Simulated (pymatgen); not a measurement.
# What a change of the lattice constants does to the lines of CaFe₂P₂

CaFe₂P₂ in the tetragonal space group I4/mmm; a = 3.855 Å and c = 9.985 Å. Kinematic patterns for Cu Kα radiation (1.5418 Å), computed for this cell and for copies with all axes scaled by −2.0 % and +2.0 %.

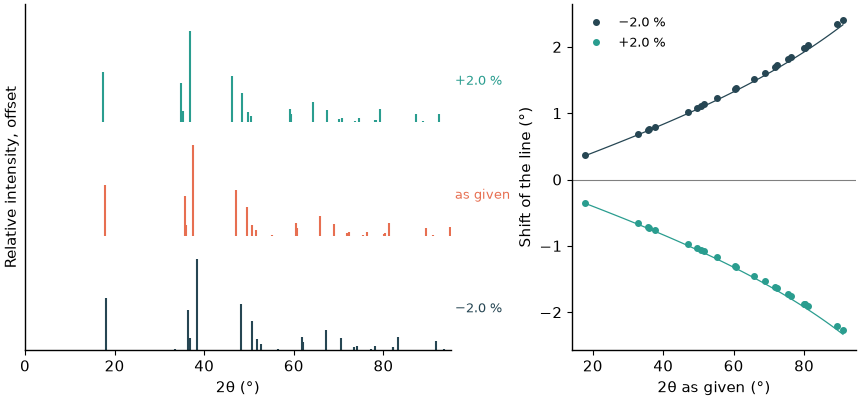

When every axis shrinks by 2.0 %, (002) at 17.77° moves by 0.37° and (305) at 91.03° by 2.41°. Differentiating Bragg's law gives Δ(2θ) = −2 tan θ · Δd/d (the curves on the right), so the same strain shifts lines at high angles most. That's why lattice constants are best taken from them.

Wall times of the underlying runs (pymatgen, X-ray powder pattern, CaFe2P2): 3 runs, 1.3 s each, on 1 thread of Arm Neoverse V2, shared host.
